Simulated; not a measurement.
# YCI monolayer: how its atoms lie

YCI monolayer; a = 3.843 Å and b = 4.074 Å in the plane at 118.1°. This is the relaxed structure, by PBEsol.

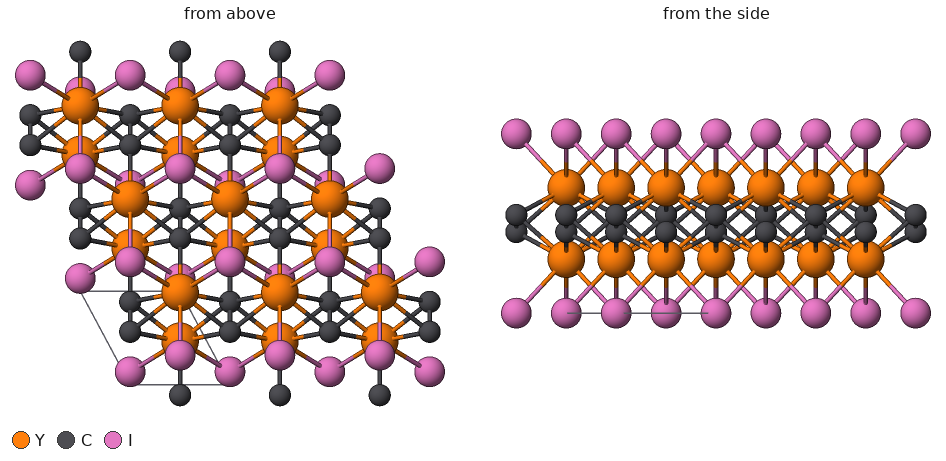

From bottom to top the planes hold I, Y, C, C, Y, I, and the layer measures 6.90 Å from the lowest to the highest nuclei. Around each Y lie five C and three I, 2.33–3.19 Å away.

Run time: 74 s on 8 threads of Arm Neoverse N1, shared host (cell relaxation, PBEsol, YCI, 6 atoms, k-mesh 10×10×1, cutoff 420 eV).
